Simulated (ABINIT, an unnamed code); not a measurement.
**K2PdC2 (P-3m1): G0W0 on several meshes in ABINIT**

How does the mesh move the gap of K2PdC2 (P-3m1)?

Main program and level: ABINIT 10.8.3; PBEsol and many-body steps on it, plane waves.

In doubt: a PseudoDojo file used here is known to give poor structures and forces, which bears on pressures, cells, forces and phonons.

## 1. Starting point

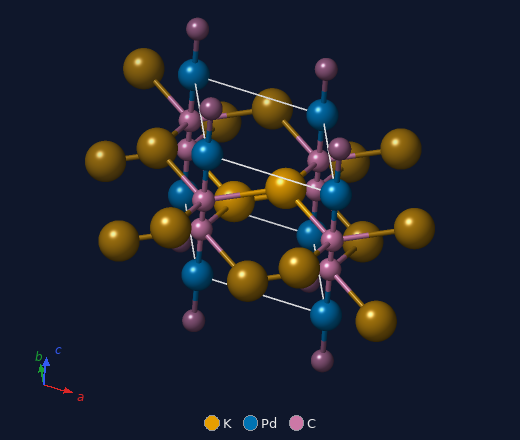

Start, viewed from a free direction; potassium orange, palladium blue, carbon pink. Some periodic images of atoms are drawn too.

The cell and positions are those that the Materials Project relaxed with its own functionals (PBE, PBE+U or r2SCAN), kept fixed.

## 2. Empty states on the mesh, 3×3×2 mesh, 235 bands

This step: ABINIT 10.8.3; DFT, PBEsol, plane waves, norm-conserving pseudopotentials.

The sums over transitions need many empty states on a uniform mesh; this step solves for them.

Contents of run.abi:

```
acell 3*1.0 Angstrom
rprim 
  5.118184061448 -0.000000000011 0.000000000000
  -2.559092030714 4.432477418464 0.000000000000
  0.000000000000 0.000000000000 5.258137180000
ntypat 3
znucl 19 46 6
natom 5
typat 1 1 2 3 3
xred 
  0.666666666667 0.333333333333 0.720198210000
  0.333333333333 0.666666666667 0.279801790000
  0.000000000000 0.000000000000 0.000000000000
  0.000000000000 0.000000000000 0.620196780000
  0.000000000000 0.000000000000 0.379803220000
pp_dirpath "pseudos"
pseudos "K.upf, Pd.upf, C.upf"
ecut 37
ngkpt 3 3 2
nshiftk 1
shiftk 0 0 0
kptopt 1
chksymbreak 0
iscf -2
irdden 1
istwfk *1
nband 235
nbdbuf 20
tolwfr 1e-09
nstep 60
prtvol 0
indata_prefix "in"
outdata_prefix "out"
tmpdata_prefix "tmp"
```

Run with:

```
OMP_NUM_THREADS=1 mpirun -n 4 abinit run.abi > log
```

Numbers of over 12 decimals in the logs are rounded to 6 here.

The program printed:

```text
.Version 10.8.3 of ABINIT. v10.8.2 released Aug 2026.

 Symmetries : space group P-3 m 1 (#164); Bravais hP (primitive hexag.)
[... echo of the input left out ...]
== DATASET  1 ==================================================================
-   mpi_nproc: 4, omp_nthreads: 1 (-1 if OMP is not activated)

--- !DatasetInfo
iteration_state: {dtset: 1, }
dimensions: {natom: 5, nkpt: 6, mband: 235, nsppol: 1, nspinor: 1, nspden: 1, mpw: 8704, }
cutoff_energies: {ecut:  37.0, pawecutdg:  -1.0, }
[...]
2.75821    2.80668    2.80668    2.84857    2.85452    2.85721    2.85721    2.88879
   2.88879    2.90905    2.90907    2.90988    2.90992    2.92085    2.95477    2.98863
   2.99452    3.02280    3.03059
 prteigrs : prtvol=0 or 1, do not print more k-points.

== END DATASET(S) ==============================================================
================================================================================

 -outvars: echo values of variables after computation  --------
            nband         235
             nkpt           6
          spgroup         164
 [... the other variables as echoed above ...]

 Calculation completed.
```

Run time: 5.9 min. Hardware: 4 MPI ranks of Intel Xeon Platinum 8223CL at 3.00GHz (Skylake/Cascade Lake), shared host; peak memory 0.61 GiB; 23 min of CPU time.

This step gave:

```yaml
gap: 1.694 eV
k_of_the_valence_top: 0, 0, 0.5
k_of_the_conduction_bottom: 0.3333, 0, 0.5
least_direct_gap: 1.714 eV
k_points_computed: 6
lowest_point_of_the_top_converged_band_above_the_valence_top: 71.1216 eV
```

On this mesh the gap is 1.694 eV.

The density comes from a self-consistent run that is not shown.

## 3. Screening, 3×3×2 mesh, 101 bands, screening to 114.3 eV

The RPA dielectric matrix is built and inverted for each q.

This step: RPA screening on PBEsol, plane waves, norm-conserving pseudopotentials.

run.abi: that of step 2 with these lines changed.

```diff
@@ -23,10 +23,11 @@
 chksymbreak 0
-iscf -2
-irdden 1
 istwfk *1
-nband 235
-nbdbuf 20
-tolwfr 1e-09
-nstep 60
-prtvol 0
+occopt 1
+irdwfk 1
+optdriver 3
+nband 101
+ecuteps 4.2
+inclvkb 2
+awtr 1
+symchi 1
 indata_prefix "in"
```

The program printed:

```text
.Version 10.8.3 of ABINIT. v10.8.2 released Aug 2026.

 Symmetries : space group P-3 m 1 (#164); Bravais hP (primitive hexag.)
[... echo of the input left out ...]
== DATASET  1 ==================================================================
-   mpi_nproc: 4, omp_nthreads: 1 (-1 if OMP is not activated)

--- !DatasetInfo
iteration_state: {dtset: 1, }
dimensions: {natom: 5, nkpt: 6, mband: 101, nsppol: 1, nspinor: 1, nspden: 1, mpw: 8704, }
cutoff_energies: {ecut:  37.0, pawecutdg:  -1.0, }
electrons: {nelect:   4.40000000E+01, charge:   0.00000000E+00, occopt:   1.00000000E+00, tsmear:   1.00000000E-02, }

 SCREENING: Calculation of the susceptibility and dielectric matrices

 Based on a program developped by R.W. Godby, V. Olevano, G. Onida, and L. Reining.
 Incorporated in ABINIT by V. Olevano, G.-M. Rignanese, and M. Torrent.
.Using double precision arithmetic ; gwpc =  8

[... cell and pseudopotentials left out ...]
--------------------------------------------------------------------------------

 ==== K-mesh for the wavefunctions ====
 Number of points in the irreducible wedge :     6
[... list of points left out ...]
 Together with 12 symmetry operations and time-reversal symmetry
 yields    18 points in the full Brillouin Zone.

 ==== Q-mesh for the screening function ====
 Number of points in the irreducible wedge :     6
[... list of points left out ...]
 Together with 12 symmetry operations and time-reversal symmetry
 yields    18 points in the full Brillouin Zone.

 setmesh: FFT mesh size selected  =    32x   32x   40
          total number of points  =        40960

 vcoul_init : cutoff-mode = AUXILIARY_FUNCTION
 q-points for optical limit:   1
     1)      0.000010    0.000020    0.000030

- screening: taking advantage of time-reversal symmetry
- Maximum band index for partially occupied states nbvw = 22
- Remaining bands to be divided among processors   nbcw = 79
- Number of bands treated by each node ~19

 Number of electrons calculated from density =   44.0000; Expected =   44.0000
 average of density, n =  0.054659
 r_s =    1.6346
 omega_plasma =   22.5521 [eV]

 calculating chi0 at frequencies [eV] :
  1    0.000000E+00    0.000000E+00
  2    0.000000E+00    2.255207E+01

--------------------------------------------------------------------------------
  q-point number  1        q = ( 0.000000, 0.000000, 0.000000) [r.l.u.]
--------------------------------------------------------------------------------
[... chi0 elements left out ...]
 For q-point:  0.000010 0.000020 0.000030
  dielectric constant =  10.5170
  dielectric constant without local fields =  12.5502

  Average fulfillment of the sum rule on Im[epsilon] for q-point    1 :     47.80  [%]
[... wings left out ...]
  q-point number  2        q = ( 0.333333, 0.000000, 0.000000) [r.l.u.]
--------------------------------------------------------------------------------
[... chi0 elements left out ...]
  Average fulfillment of the sum rule on Im[epsilon] for q-point    2 :     56.00  [%]

 [... 4 further q-points ...]
```

The job ended after 85 s (4 MPI ranks; peak memory 1.3 GiB).

This step gave:

* ε∞ with local fields, on this mesh, along the program's q direction: 10.52
* the same without local fields: 12.55
* plasma frequency: 22.55 eV
* plane waves in the screening matrix: 339

Local fields lower ε∞ by 16 %. On a Γ-centred mesh this coarse the value itself is usually too large, while a short band sum pulls it down.

## 4. 3×3×2

The self-energy is evaluated for the states that the input lists, and the levels follow from it, in one-shot runs by the linearised quasiparticle equation.

This step: G0W0 on PBEsol, plane waves, norm-conserving pseudopotentials.

run.abi: that of step 3 with these lines changed.

```diff
@@ -26,8 +26,19 @@
 irdwfk 1
-optdriver 3
+optdriver 4
 nband 101
+gwcalctyp 0
+ecutsigx 37
+symsigma 1
+nkptgw 3
+kptgw 
+  0.0000000000 0.0000000000 0.5000000000
+  0.3333333333 0.0000000000 0.5000000000
+  0.0000000000 0.0000000000 0.0000000000
+bdgw 
+  21 24
+  21 24
+  21 24
 ecuteps 4.2
-inclvkb 2
-awtr 1
-symchi 1
+irdscr 1
+ppmodel 1
 indata_prefix "in"
```

The program printed:

```text
.Version 10.8.3 of ABINIT. v10.8.2 released Aug 2026.

 Symmetries : space group P-3 m 1 (#164); Bravais hP (primitive hexag.)
[... echo of the input left out ...]
== DATASET  1 ==================================================================
-   mpi_nproc: 4, omp_nthreads: 1 (-1 if OMP is not activated)

--- !DatasetInfo
iteration_state: {dtset: 1, }
dimensions: {natom: 5, nkpt: 6, mband: 101, nsppol: 1, nspinor: 1, nspden: 1, mpw: 8704, }
cutoff_energies: {ecut:  37.0, pawecutdg:  -1.0, }
electrons: {nelect:   4.40000000E+01, charge:   0.00000000E+00, occopt:   1.00000000E+00, tsmear:   1.00000000E-02, }

 SIGMA: Calculation of the GW corrections

 Based on a program developped by R.W. Godby, V. Olevano, G. Onida, and L. Reining.
 Incorporated in ABINIT by V. Olevano, G.-M. Rignanese, and M. Torrent.
.Using double precision arithmetic ; gwpc =  8

[... cell and pseudopotentials left out ...]
--------------------------------------------------------------------------------

 ==== K-mesh for the wavefunctions ====
 Number of points in the irreducible wedge :     6
[... list of points left out ...]
 Together with 12 symmetry operations and time-reversal symmetry
 yields    18 points in the full Brillouin Zone.

 ==== Q-mesh for screening function ====
 Number of points in the irreducible wedge :     6
[... list of points left out ...]
 Together with 12 symmetry operations and time-reversal symmetry
 yields    18 points in the full Brillouin Zone.

 vcoul_init : cutoff-mode = AUXILIARY_FUNCTION
 q-points for optical limit:   1
     1)      0.000010    0.000020    0.000030
 setmesh: FFT mesh size selected  =    45x   45x   60
          total number of points  =       121500

 Number of electrons calculated from density =   44.0000; Expected =   44.0000
 average of density, n =  0.054659
 r_s =    1.6346
 omega_plasma =   22.5521 [eV]

 === KS Band Gaps ===
  >>>> For spin  1
   Minimum direct gap =   1.7136 [eV], located at k-point      :   0.3333  0.0000  0.5000
   Fundamental gap    =   1.6937 [eV], Top of valence bands at :   0.0000  0.0000  0.5000
                                       Bottom of conduction at :   0.3333  0.0000  0.5000
 SIGMA fundamental parameters:
 PLASMON POLE MODEL  1
 number of plane-waves for SigmaX                 8613
 number of plane-waves for SigmaC and W            339
 number of plane-waves for wavefunctions          8613
 number of bands                                   101
 number of independent spin polarizations            1
 number of spinorial components                      1
 number of k-points in IBZ                           6
 number of q-points in IBZ                           6
 number of symmetry operations                      12
 number of k-points in BZ                           18
 number of q-points in BZ                           18
 number of frequencies for dSigma/dE                 9
 frequency step for dSigma/dE [eV]                0.25
 number of omega for Sigma on real axis              0
 max omega for Sigma on real axis  [eV]           0.00
 zcut for avoiding poles [eV]                     0.10

 EPSILON^-1 parameters (SCR file):
 dimension of the eps^-1 matrix on file            339
 dimension of the eps^-1 matrix used               339
 number of plane-waves for wavefunctions          8613
 number of bands                                   101
 number of q-points in IBZ                           6
 number of frequencies                               2
 number of real frequencies                          1
 number of imag frequencies                          1

 matrix elements of self-energy operator (all in [eV])

 Perturbative Calculation

--- !SelfEnergy_ee
iteration_state: {dtset: 1, }
kpoint     : [   0.000,    0.000,    0.500, ]
spin       : 1
KS_gap     :    2.660
QP_gap     :    3.818
Delta_QP_KS:    1.158
data: !SigmaeeData |
     Band     E0 <VxcDFT>   SigX SigC(E0)      Z dSigC/dE  Sig(E)    E-E0       E
       21   3.223 -20.018 -24.052   4.027   0.754  -0.326 -20.024  -0.006   3.218
       22   3.223 -20.018 -24.052   4.027   0.754  -0.326 -20.024  -0.006   3.218
       23   5.883 -10.705  -6.226  -3.033   0.797  -0.254  -9.553   1.152   7.036
       24   5.883 -10.705  -6.226  -3.033   0.797  -0.254  -9.553   1.152   7.036

--- !SelfEnergy_ee
iteration_state: {dtset: 1, }
kpoint     : [   0.333,    0.000,    0.500, ]
spin       : 1
KS_gap     :    1.714
QP_gap     :    2.458
Delta_QP_KS:    0.745
data: !SigmaeeData |
     Band     E0 <VxcDFT>   SigX SigC(E0)      Z dSigC/dE  Sig(E)    E-E0       E
       21   3.181 -20.033 -24.124   4.066   0.755  -0.325 -20.052  -0.019   3.162
       22   3.204 -19.892 -23.909   4.000   0.755  -0.325 -19.905  -0.013   3.191
[...]
--- !SelfEnergy_ee
iteration_state: {dtset: 1, }
kpoint     : [   0.000,    0.000,    0.000, ]
spin       : 1
KS_gap     :    5.247
QP_gap     :    6.075
Delta_QP_KS:    0.828
data: !SigmaeeData |
     Band     E0 <VxcDFT>   SigX SigC(E0)      Z dSigC/dE  Sig(E)    E-E0       E
[...]
22   2.088 -21.547 -27.218   5.466   0.732  -0.366 -21.697  -0.150   1.938
       23   7.336 -10.962  -7.114  -3.008   0.807  -0.239 -10.284   0.677   8.013
       24   7.675  -7.427  -3.056  -3.513   0.822  -0.217  -6.722   0.705   8.380

== END DATASET(S) ==============================================================
================================================================================

 -outvars: echo values of variables after computation  --------
           etotal      0.0000000000E+00
            nband         101
             nkpt           6
          spgroup         164
 [... the other variables as echoed above ...]

 Calculation completed.
```

The job ended after 31 s (4 MPI ranks; peak memory 1.1 GiB; 2 min of CPU time).

This step gave:

```yaml
g0w0_gap_on_the_points_computed: 2.431 eV
starting_gap_on_the_mesh: 1.694 eV
k_of_the_valence_top: 0, 0, 0.5
k_of_the_conduction_bottom: 0.3333, 0, 0.5
z_at_the_valence_top: 0.754
z_at_the_conduction_bottom: 0.804
least_direct_g0w0_gap_on_the_computed_points: 2.458 eV
```

The gap on the mesh goes from 1.69 eV to 2.43 eV, a correction of +0.74 eV.

## 5. Empty states on the mesh, 3×3×1 mesh, 111 bands

This step: DFT, PBEsol, plane waves, norm-conserving pseudopotentials.

run.abi: that of step 4 with these lines changed.

```diff
@@ -18,3 +18,3 @@
 ecut 37
-ngkpt 3 3 2
+ngkpt 3 3 1
 nshiftk 1
@@ -23,22 +23,10 @@
 chksymbreak 0
+iscf -2
+irdden 1
 istwfk *1
-occopt 1
-irdwfk 1
-optdriver 4
-nband 101
-gwcalctyp 0
-ecutsigx 37
-symsigma 1
-nkptgw 3
-kptgw 
-  0.0000000000 0.0000000000 0.5000000000
-  0.3333333333 0.0000000000 0.5000000000
-  0.0000000000 0.0000000000 0.0000000000
-bdgw 
-  21 24
-  21 24
-  21 24
-ecuteps 4.2
-irdscr 1
-ppmodel 1
+nband 111
+nbdbuf 10
+tolwfr 1e-09
+nstep 60
+prtvol 0
 indata_prefix "in"
```

The program printed:

```text
.Version 10.8.3 of ABINIT. v10.8.2 released Aug 2026.

 Symmetries : space group P-3 m 1 (#164); Bravais hP (primitive hexag.)
[... echo of the input left out ...]
== DATASET  1 ==================================================================
-   mpi_nproc: 4, omp_nthreads: 1 (-1 if OMP is not activated)
-    --> not optimal distribution: autoparal keyword recommended in input file <--

--- !DatasetInfo
iteration_state: {dtset: 1, }
dimensions: {natom: 5, nkpt: 3, mband: 111, nsppol: 1, nspinor: 1, nspden: 1, mpw: 8649, }
cutoff_energies: {ecut:  37.0, pawecutdg:  -1.0, }
[...]
1.35616    1.36257    1.39927    1.40532    1.41258    1.41583    1.41583    1.45300
   1.45300    1.46470    1.51092    1.51092    1.52884    1.52884    1.53542    1.53542
   1.55439    1.59610    1.61894    1.61928    1.63818    1.63870    1.64821
 prteigrs : prtvol=0 or 1, do not print more k-points.

== END DATASET(S) ==============================================================
================================================================================

 -outvars: echo values of variables after computation  --------
            nband         111
             nkpt           3
          spgroup         164
 [... the other variables as echoed above ...]

 Calculation completed.
```

The job ended after 42 s (4 MPI ranks; peak memory 0.41 GiB; 2.8 min of CPU time).

Numbers from this step:

- gap: 3.254 eV
- k of the valence top: 0.3333, 0.3333, 0
- k of the conduction bottom: 0.3333, 0, 0
- least direct gap: 3.268 eV
- k points computed: 3
- lowest point of the top converged band, above the valence top: 38.31 eV

On this mesh the gap is 3.254 eV.

## 6. Screening, 3×3×1 mesh, 101 bands, screening to 114.3 eV

This step: RPA screening on PBEsol, plane waves, norm-conserving pseudopotentials.

run.abi: that of step 5 with these lines changed.

```diff
@@ -23,10 +23,11 @@
 chksymbreak 0
-iscf -2
-irdden 1
 istwfk *1
-nband 111
-nbdbuf 10
-tolwfr 1e-09
-nstep 60
-prtvol 0
+occopt 1
+irdwfk 1
+optdriver 3
+nband 101
+ecuteps 4.2
+inclvkb 2
+awtr 1
+symchi 1
 indata_prefix "in"
```

The program printed:

```text
.Version 10.8.3 of ABINIT. v10.8.2 released Aug 2026.

 Symmetries : space group P-3 m 1 (#164); Bravais hP (primitive hexag.)
[... echo of the input left out ...]
== DATASET  1 ==================================================================
-   mpi_nproc: 4, omp_nthreads: 1 (-1 if OMP is not activated)

--- !DatasetInfo
iteration_state: {dtset: 1, }
dimensions: {natom: 5, nkpt: 3, mband: 101, nsppol: 1, nspinor: 1, nspden: 1, mpw: 8649, }
cutoff_energies: {ecut:  37.0, pawecutdg:  -1.0, }
electrons: {nelect:   4.40000000E+01, charge:   0.00000000E+00, occopt:   1.00000000E+00, tsmear:   1.00000000E-02, }

 SCREENING: Calculation of the susceptibility and dielectric matrices

 Based on a program developped by R.W. Godby, V. Olevano, G. Onida, and L. Reining.
 Incorporated in ABINIT by V. Olevano, G.-M. Rignanese, and M. Torrent.
.Using double precision arithmetic ; gwpc =  8

[... cell and pseudopotentials left out ...]
--------------------------------------------------------------------------------

 ==== K-mesh for the wavefunctions ====
 Number of points in the irreducible wedge :     3
[... list of points left out ...]
 Together with 12 symmetry operations and time-reversal symmetry
 yields     9 points in the full Brillouin Zone.

 ==== Q-mesh for the screening function ====
 Number of points in the irreducible wedge :     3
[... list of points left out ...]
 Together with 12 symmetry operations and time-reversal symmetry
 yields     9 points in the full Brillouin Zone.

 setmesh: FFT mesh size selected  =    32x   32x   40
          total number of points  =        40960

 vcoul_init : cutoff-mode = AUXILIARY_FUNCTION
 q-points for optical limit:   1
     1)      0.000010    0.000020    0.000030

- screening: taking advantage of time-reversal symmetry
- Maximum band index for partially occupied states nbvw = 22
- Remaining bands to be divided among processors   nbcw = 79
- Number of bands treated by each node ~19

 Number of electrons calculated from density =   44.0000; Expected =   44.0000
 average of density, n =  0.054659
 r_s =    1.6346
 omega_plasma =   22.5521 [eV]

 calculating chi0 at frequencies [eV] :
  1    0.000000E+00    0.000000E+00
  2    0.000000E+00    2.255207E+01

--------------------------------------------------------------------------------
  q-point number  1        q = ( 0.000000, 0.000000, 0.000000) [r.l.u.]
--------------------------------------------------------------------------------
[... chi0 elements left out ...]
 For q-point:  0.000010 0.000020 0.000030
  dielectric constant =   2.5131
  dielectric constant without local fields =   3.1097

  Average fulfillment of the sum rule on Im[epsilon] for q-point    1 :     48.43  [%]
[... wings left out ...]
  q-point number  2        q = ( 0.333333, 0.000000, 0.000000) [r.l.u.]
--------------------------------------------------------------------------------
[... chi0 elements left out ...]
  Average fulfillment of the sum rule on Im[epsilon] for q-point    2 :     56.60  [%]

 [... 1 further q-points ...]
```

It took 20 s on 4 MPI ranks; peak memory 0.9 GiB; 79 s of CPU time.

This step gave:

| Item | Value |
| --- | --- |
| ε∞ with local fields, on this mesh, along the program's q direction | 2.513 |
| the same without local fields | 3.110 |
| plasma frequency | 22.55 eV |
| plane waves in the screening matrix | 339 |

(Part 1 of 2 ends here.)

[Paths, hosts, dates, memory and timing lines, banners, echoed tables and standing remarks are left out of the program output.]

[Logs are printed without paths, hosts, clocks, repeated set-up lines and the standing remarks that a program may print on its own settings, such as how far it seeks lower states.]

[Runs of the session that timed out or met a known fault of the program may be left out.]

[Hosts, paths, dates, database ids (printed as entryN), source tags and the programs' standing remarks are cut or masked in the printed files.]

[G0W0 gaps are taken among the corrected bands and points alone; a level outside them can change the order at an edge.]

[Where the unnamed code stands beside ABINIT at settings called matched, ABINIT's density can come from a denser mesh and the files from another edition; pairs whose starting gaps differed by over 0.03 eV were left out, so agreement reads better than it is.]
